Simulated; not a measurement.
# A series of single points on HgTe

System: HgTe (Cmcm, 4 atoms in the cell).
Method: Kohn-Sham DFT of a periodic cell, PBEsol, all-electron LAPW, scalar-relativistic, no spin polarisation.

The 7 runs differ only in the geometry, by an even scaling of the cell at fixed fractional positions. The structure derives from a Materials Project entry.

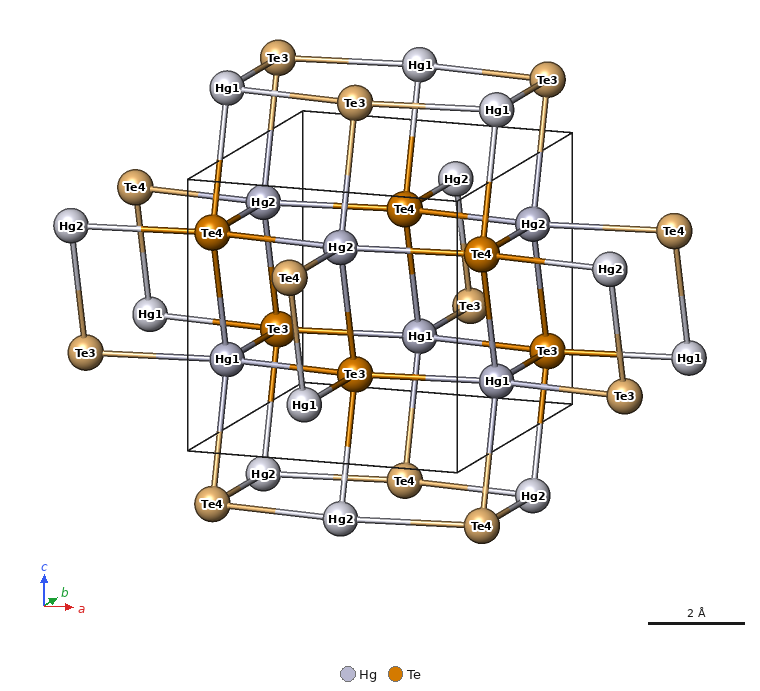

Figure 1. The structure of run 4 (ball-and-stick view of the cell 2 times as large as that of the calculation, set on its symmetry axes, seen slightly off an axis; neighbours outside the cell are drawn fainter; atoms are numbered from 1 in the order of the input). An atom can appear more than once, as a periodic image.

**Input of run 4**
```yaml
crystal:
  lattice:
    - [2.992518, -3.466929, 0.0]
    - [2.992518, 3.466929, 0.0]
    - [0.0, 0.0, 5.798157]
  atoms:
    - { symbol: Hg, position: [0.65695, 0.34305, 0.25] }
    - { symbol: Hg, position: [0.34305, 0.65695, 0.75] }
    - { symbol: Te, position: [0.215191, 0.784809, 0.25] }
    - { symbol: Te, position: [0.784809, 0.215191, 0.75] }
kpoints:
  mp_grid: { grid: [6, 6, 5] }
scf:
  occupations: { method: fermi_dirac, width: 0.05 }
hamiltonian:
  xc: pbesol
  pseudopotentials: { kind: all_electron, lapw: { basis_error: 0.001 } }
output:
  forces: true
  stress: true
  eigenvalues: true
```

Command:
```bash
dft run input.yaml --threads 2 --pin off --max-ram 8192MiB --backend cpu --events-out ev --progress --plain --runs-dir out
```

Run 6 differs from it as follows:
```diff
-    - [2.992518, -3.466929, 0.0]
-    - [2.992518, 3.466929, 0.0]
-    - [0.0, 0.0, 5.798157]
+    - [3.0318977528, -3.5125517187, 0.0]
+    - [3.0318977528, 3.5125517187, 0.0]
+    - [0.0, 0.0, 5.8744572894]
```

**Results, with one run withheld**

```csv
run,volume per atom (Å³),"free energy per atom, from the lowest run given (meV)",pressure (GPa)
1,28.273,0.00,−0.72
2,28.874,4.69,−1.74
3,29.476,12.95,−2.63
4,30.077,24.31,−3.41
5,30.679,38.40,−4.08
6,31.281,?,?
7,31.882,73.29,−5.16
```

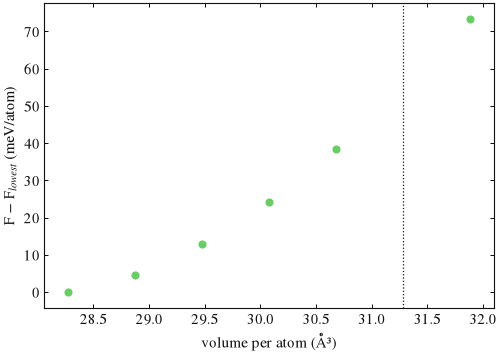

Figure 2. Free energy per atom of the runs given; the dotted line marks run 6.

Estimate the energy of run 6 from the others.

A cubic polynomial in V^(−2/3) (the Birch–Murnaghan form), fitted to the 6 runs given, misses them by under 0.01 meV per atom. With x = V^(−2/3) − 0.10395 Å⁻², it reads F = 19.441 − 8358.7 x + 8.3231e+05 x² + 5.5639e+06 x³ (meV per atom). At run 6 it gives 54.84 meV per atom, and the run itself gives 54.83. The slope of the fit gives a pressure −dF/dV of −4.66 GPa there, and the run prints −4.66 GPa. The fit has no minimum inside this range.

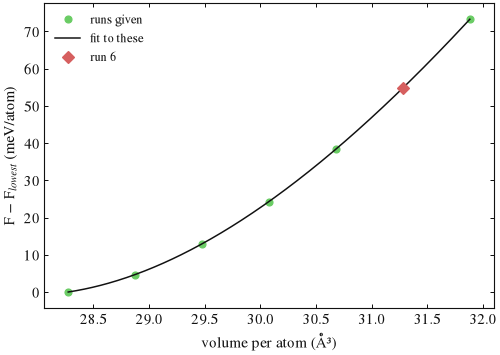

Figure 3. The fit and the withheld run.

**Output, shortened to warnings, some set-up lines, iterations and results (run 6)**
```
Basis set: ecut = 206.91915926595297 eV, 847 PW (Γ), exchange–correlation at level 2
Symmetry: 8 space group operations
k-points: 39 of 180
Initial density: superposition of atomic densities (chi_scale 0.1, normalization cell, long waves kept (reshape's long-wave potential 0.00 eV rms))
[...]
SCF iter   1: F=—  HF=-1436981.071803 eV  |F-HF|=—  |Δ(HF+E_count)|=         —  Δρ=1.55e-2  dr2=6.74e-1  ethr=5.81e-4  ⟨swp⟩=2.7  Hψ=16804  notcnv=0
SCF iter   2: F=—  HF=-1436980.751142 eV  |F-HF|=—  |Δ(HF+E_count)|=   3.21e-1  Δρ=2.66e-3  dr2=8.81e-3  ethr=7.58e-6  ⟨swp⟩=2.0  Hψ=13975  notcnv=0
SCF iter   3: F=—  HF=-1436980.697515 eV  |F-HF|=—  |Δ(HF+E_count)|=   5.36e-2  Δρ=1.08e-3  dr2=2.36e-3  ethr=7.58e-6  ⟨swp⟩=3.0  Hψ=9003  notcnv=0
SCF iter   4: F=—  HF=-1436980.667079 eV  |F-HF|=—  |Δ(HF+E_count)|=         —  Δρ=4.07e-4  dr2=3.71e-4  ethr=2.03e-6  ⟨swp⟩=3.0  Hψ=8280  notcnv=0
SCF iter   5: F=—  HF=-1436980.665501 eV  |F-HF|=—  |Δ(HF+E_count)|=   1.58e-3  Δρ=9.64e-5  dr2=1.77e-5  ethr=3.20e-7  ⟨swp⟩=3.0  Hψ=8240  notcnv=0
SCF iter   6: F=—  HF=-1436980.665461 eV  |F-HF|=—  |Δ(HF+E_count)|=   3.98e-5  Δρ=2.76e-5  dr2=2.39e-6  ethr=1.53e-8  ⟨swp⟩=2.9  Hψ=8022  notcnv=0
SCF iter   7: F=-1436980.665460 eV  HF=-1436980.665460 eV  |F-HF|=2.86e-8  |Δ(HF+E_count)|=   1.38e-6  Δρ=7.25e-6  dr2=9.05e-8  ethr=2.06e-9  ⟨swp⟩=2.1  Hψ=7905  notcnv=0
SCF 1 converged in 7 iterations: F = -1436980.665460 eV  dr2 = 9.05e-8
SCF converged after 7 iterations
Free energy (F): -1436980.665460 eV
Harris-Foulkes:  -1436980.665460 eV  (|F-HF|=2.86e-8)
Internal energy: -1436980.651412 eV  (E = F + TS)
E sigma→0 (E₀):  -1436980.658436 eV
Entropy (-TS):   -0.014047 eV (-3.512 meV/atom)
Fermi energy:    11.617973 eV
--- Per-component energies (eV) ---
  E_band       = -5325.519230
  E_kinetic    = 1611312.958581
  E_xc         = -29398.195599
  E_electrostatic = -3018895.414394  (all electrons and nuclei)
  E_smearing   = -0.014047  (= −TS)
  E_closure    = 0.000000  (closes the sum)
  E_atoms      = -1436972.585042  (free atoms, spherical and without spin; not in F)
  Σ components = -1436980.665460   (vs F -1436980.665460, Δ=0.00e0)
  Basis errors (estimates in eV, not in F): energy 3.9e-4 per atom: plane waves 3.5e-4 (1.9e-4 summed), levels above the bands 1.6e-84, relativity 1.1e-8, radial functions 3.8e-5, core shells 2.6e-7; eigenvalues (radial functions only) 2.8e-6; not estimated: angular momenta, meshes, grids; target …
--- Forces (eV/Å), atoms counted from 1 ---
  atom   1  Hg     0.00000000     0.01715153     0.00000000
  atom   2  Hg    -0.00000000    -0.01715153    -0.00000000
  atom   3  Te     0.00000000    -0.29452877    -0.00000000
  atom   4  Te    -0.00000000     0.29452877     0.00000000
  max |Σ_I F_I| component: 5.55e-17 eV/Å
--- Stress (GPa, compression-positive) ---
       -5.011507       0.000000       0.000000
        0.000000      -3.875476       0.000000
        0.000000       0.000000      -5.085240
  P = ⅓ Tr σ = -4.6574 GPa (-46.574 kbar)
```

Notes: Spin–orbit coupling is left out, which matters for Hg.

Cost: 7 timed runs behind this (PBEsol single point; inputs of 4 atoms) needed 23 to 24 s of wall time each (median 23 s), on 2 threads of Arm Neoverse V2. The hosts were shared, so the times are rough. The program was a development build.
